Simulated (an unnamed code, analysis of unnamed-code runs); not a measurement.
# NaF (Fm-3m):Pb_Na, thermodynamic levels from a 64-atom cell

Aim: at which Fermi levels does Pb_Na in NaF (Fm-3m) change its charge? The model is a cell of 64 host atoms with 1 Na taken out and 1 Pb put in.

Calculated with the unnamed code; place-levels on PBEsol runs: charge-transition levels and formation energies with image-charge correction and potential alignment at the atomic sites.

**1. Starting point**

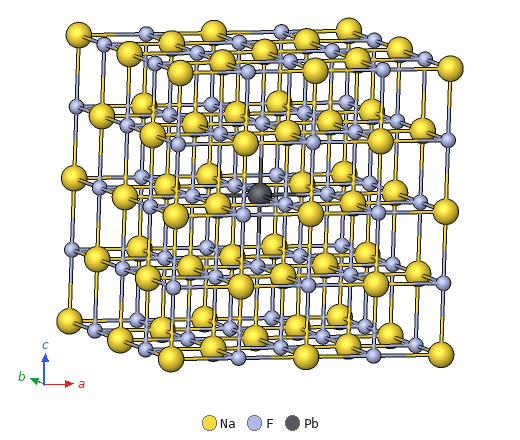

The cell as given, slightly off an axis (sodium yellow, fluorine light blue, lead dark grey). Some periodic images of atoms are drawn too.

The cell holds 64 atoms: 31 Na, 32 F and 1 Pb. Its edges and angles: a = 9.260 Å, b = 9.260 Å, c = 9.260 Å, α = 90.0°, β = 90.0°, γ = 90.0°. It derives from NaF (space group Fm-3m). Nearest the centre at fractional (0.500, 0.500, 0.500): Pb57 at 0.00 Å, F31 at 2.31 Å, F46 at 2.31 Å, F53 at 2.31 Å, F63 at 2.32 Å, F62 at 2.32 Å, F61 at 2.32 Å, Na12 at 3.27 Å.

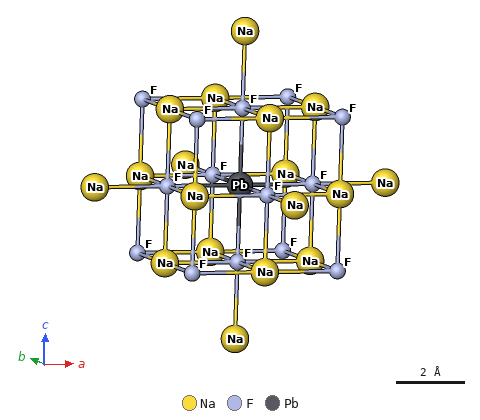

The atoms within 5 Å of the centre.

Screening for the image-charge correction: ε∞ = 1.89, ε0 = 5.31, from a response run on this crystal (DFPT, PBEsol) at that run's own cell.

The cell's shortest repeat is 9.3 Å.

**2. The runs of each charge state**

A transition level is the Fermi level at which two charge states cost the same, so each charge needs its own total energy, at its own relaxed structure.

Random displacements of about 0.05 Å break the site symmetry at the start, so that the relaxation can reach a distorted minimum if there is one. Forces are taken at the zone centre alone. The cell holds 1 electron fewer than the neutral one, with a uniform background that keeps it neutral on the whole.

The sampling was tested on the host first: at the k-points planned (1x1x1 Gamma-centred) its energy lies 0.001 eV an atom from the dense-mesh value, under the bound of 0.02 eV set for this test; that bounds the host's error, not the defect's.

One of the inputs; charge, spin and start change from state to state.

qp1.relax_smeared/input.yaml reads:

```yaml
crystal:
  lattice:
    - [9.26, 0.0, 0.0]
    - [0.0, 9.26, 0.0]
    - [0.0, 0.0, 9.26]
  atoms:
    - { symbol: Na, position: [0.0, 0.0, 0.0] }
    - { symbol: Na, position: [0.0, 0.25, 0.25] }
[... 9 atom lines left out ...]
    - { symbol: Na, position: [0.25, 0.25, 0.5] }
[... 6 atom lines left out ...]
    - { symbol: Na, position: [0.25, 0.5, 0.25] }
[... 7 atom lines left out ...]
    - { symbol: Na, position: [0.25, 0.5, 0.75] }
    - { symbol: Na, position: [0.25, 0.75, 0.5] }
[... 2 atom lines left out ...]
    - { symbol: F, position: [0.25, 0.5, 0.5] }
[... 2 atom lines left out ...]
    - { symbol: Na, position: [0.5, 0.25, 0.25] }
[... 7 atom lines left out ...]
    - { symbol: Na, position: [0.5, 0.25, 0.75] }
[... 1 atom line left out ...]
    - { symbol: Na, position: [0.75, 0.25, 0.5] }
[... 1 atom line left out ...]
    - { symbol: F, position: [0.5, 0.25, 0.5] }
[... 1 atom line left out ...]
    - { symbol: F, position: [0.75, 0.25, 0.75] }
[... 1 atom line left out ...]
    - { symbol: Na, position: [0.5, 0.75, 0.25] }
    - { symbol: Na, position: [0.75, 0.5, 0.25] }
[... 1 atom line left out ...]
    - { symbol: F, position: [0.5, 0.5, 0.25] }
[... 3 atom lines left out ...]
    - { symbol: Pb, position: [0.5, 0.5, 0.5] }
    - { symbol: Na, position: [0.5, 0.75, 0.75] }
    - { symbol: Na, position: [0.75, 0.5, 0.75] }
    - { symbol: Na, position: [0.75, 0.75, 0.5] }
    - { symbol: F, position: [0.5, 0.5, 0.75] }
    - { symbol: F, position: [0.5, 0.75, 0.5] }
    - { symbol: F, position: [0.75, 0.5, 0.5] }
    - { symbol: F, position: [0.75, 0.75, 0.75] }
  host:
    repeats: [2, 2, 2]
    atoms:
      - { symbol: Na, position: [0.0, 0.0, 0.0] }
      - { symbol: Na, position: [0.0, 0.5, 0.5] }
      # ... 6 more atoms of the perfect host
total_charge: 1
basis:
  ecutwfc: 420
  xc_grid: 2
hamiltonian:
  xc: pbesol
kpoints:
  mp_grid: { grid: [1, 1, 1] }
scf:
  occupations: { method: fermi_dirac, width: 0.01 }
  max_iter: 100
output:
  forces: true
  charged_corrections:
    epsilon: 1.89
    static_epsilon: 5.31
    defect_position: [0.5, 0.5, 0.5]
relax:
  f_tol: 0.01
  max_steps: 80
  random_displacement: { amplitude: 0.05, seed: 9461 }
checkpoint:
  write: "../qp1.relax_smeared.run"
  compress: false
  write_wavefunctions: true
  write_every: 100000
```

Launch:

```bash
> dft run input.yaml --threads 4 --pin off --max-ram 14131MiB --backend cpu --events-out ev --progress --plain --runs-dir out
```

The run of this state that the levels use, under PBEsol:

qp1.point/input.yaml reads:

```yaml
crystal:
  checkpoint: "../qp1.relax_smeared.run"
  host: checkpoint
total_charge: 1
basis:
  ecutwfc: 420
  xc_grid: 2
hamiltonian:
  xc: pbesol
kpoints:
  mp_grid: { grid: [1, 1, 1] }
scf:
  occupations: { method: fermi_dirac, width: 0.01 }
  max_iter: 100
output:
  forces: true
  eigenvalues: true
  charged_corrections:
    epsilon: 1.89
    static_epsilon: 5.31
    defect_position: [0.5, 0.5, 0.5]
  eigenstates: { localisation: true }
  populations: true
  band_densities: [{ bands: [v1, v1] }, { bands: [c1, c1] }]
  write_density: true
  write_potential: true
  volumetric_format: npy
  elf: true
checkpoint:
  read: "../qp1.relax_smeared.run"
  write: "../qp1.point.run"
  compress: false
  write_wavefunctions: false
  write_every: 100000
```

Relaxations under PBEsol at the zone centre alone; times on 4 threads of Arm Neoverse V1, shared host:

| charge | moment (μB) | occupations | outcome | steps | largest displacement against the far atoms (Å) | time |
| --- | --- | --- | --- | --- | --- | --- |
| +1 | 0 | fermi-dirac | converged | 5 | 0.10 | 26 s |
| +2 | 1 | fermi-dirac | converged | 7 | 0.14 | 80 s |

Single points under PBEsol at the zone centre alone; times on 4 threads of Arm Neoverse V1, shared host:

```
charge  moment (μB)  occupations    outcome   time
    +1            0  fermi-dirac  converged  5.1 s
    +2            1  fermi-dirac  converged   16 s
```

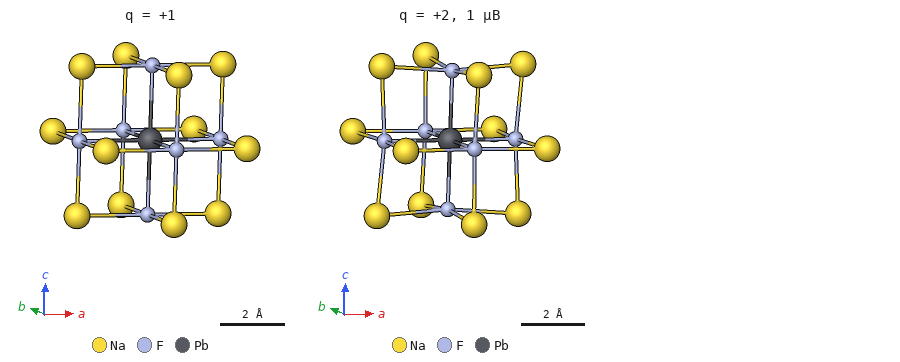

The structures near the centre after relaxation with PBEsol, by charge.

Distances (Å) from Pb57 to the nearest atoms after relaxation with PBEsol:

```csv
charge,moment (μB),1.,2.,3.,4.,5.,6.
+1,0,F 2.39,F 2.39,F 2.39,F 2.39,F 2.39,F 2.39
+2,1,F 2.24,F 2.24,F 2.24,F 2.24,F 2.24,F 2.24
```

**3. Levels against the band edges, PBEsol**

A charged cell interacts with its images and the background, and its potential has another zero than the host's. place-levels removes the first by a point-charge model, screened by the static dielectric constant since the ions have relaxed around the charge, and the second by comparing potentials at atoms far from the defect.

The host is a run of the defect-free crystal in the same cutoffs, grids and k-points, so that basis and sampling errors cancel in part in the differences. The host is run in a cell of 8 atoms on a matching mesh. Its band edges are searched through the zone by a band path, so the gap is smaller than, or equal to, that on the mesh. Chemical potentials are energies per atom of Na (bcc) and Pb (fcc), run with the same functional and cutoff.

levels.point.yaml reads:

```yaml
host:
  run: host.point.run
states: [qp1.point.run, qp2_M1.point.run]
geometry_from:
  qp1.point.run: qp1.relax_smeared.run
  qp2_M1.point.run: qp2_M1.relax_smeared.run
chemical_potentials:
  Na:
    energy: -1475.868162
    dataset: "<sha256 of the dataset>"
  Pb:
    energy: -11754.942211
    dataset: <sha256 of the dataset>
epsilon: 1.89
static_epsilon: 5.31
vertical:
  - { from: qp1.point.run, to: qp1.point_neutral.run }
  - { from: qp2_M1.point.run, to: qp2_M1.point_neutral.run }
```

Launch:

```bash
> dft place-levels levels.point.yaml -- --threads 4 --pin off --max-ram 14131MiB
```

Numbers of over 12 decimals in the logs are rounded to 6 here.

What it wrote:

```text
[... repeated set-up lines and file paths are left out, and long positions are rounded to six places ...]
(+2/+1) 0.151 eV above the valence edge, 6.041 eV under the conduction edge
formation energy of charge +2: -1.005 eV with the Fermi level at the valence edge
formation energy of charge +1: -0.854 eV with the Fermi level at the valence edge
vertical +1 to 0: no energy, since no alignment is typed
  the change from vertical[0].from (qp1.point.run) to vertical[0].to (qp1.point_neutral.run): by its potential at epsilon 1.89 it stands at 1.000 0.999 1.000, with an rms radius of about 5.7 Å (3.3 3.3 3.3 Å across the planes of the cell's vectors); [...]
vertical +2 to 0: no energy, since no alignment is typed
  the change from vertical[1].from (qp2_M1.point.run) to vertical[1].to (qp2_M1.point_neutral.run): by its potential at epsilon 1.89 it stands at 0.501 0.500 0.500, with an rms radius of about 4.0 Å (2.3 2.3 2.3 Å across the planes of the cell's vectors); [...]
  edges by pbesol, gap 6.193 eV; the host is sampled to repeats of 9.26 Å
  the defect's cells are sampled to repeats of 9.26 Å, like sampling
  charge +2: -83207.4005 eV with its correction of +2.256 eV, at epsilon 5.31, aligned at sites: +0.2969 eV, mean over 37 atomic sites at or beyond 4.63 Å from the defect at [0.5000, 0.5000, 0.5000], with +0.000000 for the charge's moments and without [...]
  charge +1: -83206.2991 eV with its correction of +0.769 eV, at epsilon 5.31, aligned at sites: +0.3532 eV, mean over 37 atomic sites at or beyond 4.63 Å from the defect at [0.5000, 0.5000, 0.5000], with +0.000000 for the charge's moments and without [...]
  of states[1] (qp2_M1.point.run): it parts from the run at its places by a charge that spreads by about 2.3 Å along one vector (1.6 Å or more is wide), by its potential at epsilon 1.89, taken for that of held ions (one typed too small widens it), where the [...]
  of states[0] (qp1.point.run): it parts from the run at its places by a charge that spreads by about 3.3 Å along one vector (1.6 Å or more is wide), by its potential at epsilon 1.89, taken for that of held ions (one typed too small widens it), where the cell [...]
  of vertical[0].from (qp1.point.run): its only k-point is the zone centre, where a defect's energies can be off by tenths of an eV or more: see "From the zone centre to a mesh" in the quickstart; [...]
  of vertical[0].to (qp1.point_neutral.run): its only k-point is the zone centre, where a defect's energies can be off by tenths of an eV or more: see "From the zone centre to a mesh" in the quickstart
  of vertical[1].from (qp2_M1.point.run): its only k-point is the zone centre, where a defect's energies can be off by tenths of an eV or more: see "From the zone centre to a mesh" in the quickstart; stability_check_not_made; [...]
  of vertical[1].to (qp2_M1.point_neutral.run): its only k-point is the zone centre, where a defect's energies can be off by tenths of an eV or more: see "From the zone centre to a mesh" in the quickstart
```

Run time: 0.31 s. Hardware: 4 threads of Arm Neoverse V1, shared host.

Levels between the charges placed, in eV above the valence top:

|  | gap (eV) | (+2/+1) |
| --- | --- | --- |
| PBEsol | 6.19 | 0.15 |

Corrections by state:

```
charge  moment (μB)  image terms and alignment (eV)  band filling (eV)  ε used  over the lowest of its charge, as the program ranks them, band filling apart (eV)
    +2          1.0                           2.256                  -    5.31                                                                              0.000
    +1          0.0                           0.769                  -    5.31                                                                              0.000
```

The charged structures listed were also run neutral, and place-levels reads from each pair, by the potential or the spins, how wide the charge is by which they differ; that can be the carrier of either run.

```csv
charge,rms radius (Å),spread where it is widest against the cell (Å),wide from (Å),reading
+2,4.0,2.32,1.60,wide
+1,5.7,3.28,1.60,wide
```

The neutral runs of these pairs need not share the spin of the lowest neutral state, and very wide values only mean spread over the cell.

From the program's caveats on the states, each cut to its opening words:

- charge +2 (1 μB): it parts from the run at its places by a charge that spreads by about 2.3 Å along one vector (1.6 Å or more is wide), by its potential at epsilon 1.89, taken [...]
- charge +2 (1 μB), +1: its only k-point is the zone centre, where a defect's energies can be off by tenths of an eV or more
- charge +2 (1 μB): flagged: stability check not made
- charge +1: it parts from the run at its places by a charge that spreads by about 3.3 Å along one vector (1.6 Å or more is wide), by its potential at epsilon 1.89, taken [...]

Chemical potentials of the elements' reference phases, run alike. Formation energies (elemental references), with the Fermi level at the valence top and at the conduction bottom (gap 6.19 eV):

| charge | at valence top (eV) | at conduction bottom (eV) | correction included (eV) |
| --- | --- | --- | --- |
| +2 | -1.01 | 11.38 | 2.26 |
| +1 | -0.85 | 5.34 | 0.77 |

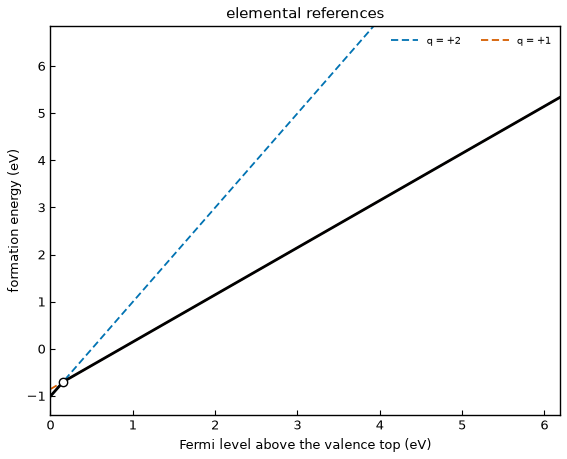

Formation energy against Fermi level; the thick line follows the lowest charge state and circles mark the transition levels.

**4. Results**

```yaml
gap_of_the_host: 6.19 eV (PBEsol)
level_plus_2_plus_1: 0.15 eV above the valence top
lowest_of_the_charges_placed_just_above_the_valence_top_0p02_ev: +2
lowest_of_the_charges_placed_just_below_the_conduction_bottom_0p02_ev: +1
lowest_formation_energy_at_mid_gap_of_the_charges_run_elemental_references: 2.24 eV
```

Of the charges placed (+1 and +2), the lowest changes at 0.15 eV (+2/+1) above the valence top, in a gap of 6.19 eV. (+2/+1) lies nearer to a band edge than the share of the finite-size correction in it (1.49 eV), and that correction holds for a localised charge alone. Charges above +2 and below +1 were not placed, so these runs say nothing of levels that involve them. States placed: +2 at 1 μB; +1 at 0 μB. Other spin states or structures, where not listed, weren't placed. Corrections reach 2.3 eV, so the cell is small for these charges and their levels are rough. Pb is taken at its element; compounds, which aren't counted here, bound the chemical potentials and would shift these formation energies. Keep in mind: sampling at the zone centre alone can move energies of charged and open-shell states by tenths of an eV or more in cells of this size; PBEsol makes the gap too small and tends to spread out bound carriers; where a gas molecule sets a chemical potential or the host's formation energy, its binding is uncorrected; spin–orbit coupling, which can matter with heavy atoms, is left out.

[Logs are printed without paths, hosts, clocks, repeated set-up lines and the standing remarks that a program may print on its own settings, such as how far it seeks lower states.]

[Hosts, paths, dates, database ids (printed as entryN), source tags and the programs' standing remarks are cut or masked in the printed files.]

[Where a table of states has a column of steps, it counts the stored structures, which are thinned; the runs took as many ionic steps or more.]

[A defect's name tells the site on which it was built; relaxed atoms can leave that site.]

[For some hosts the program warned that the k-mesh of the response run may be too coarse for force constants and the static dielectric constant; such warnings are not shown here.]
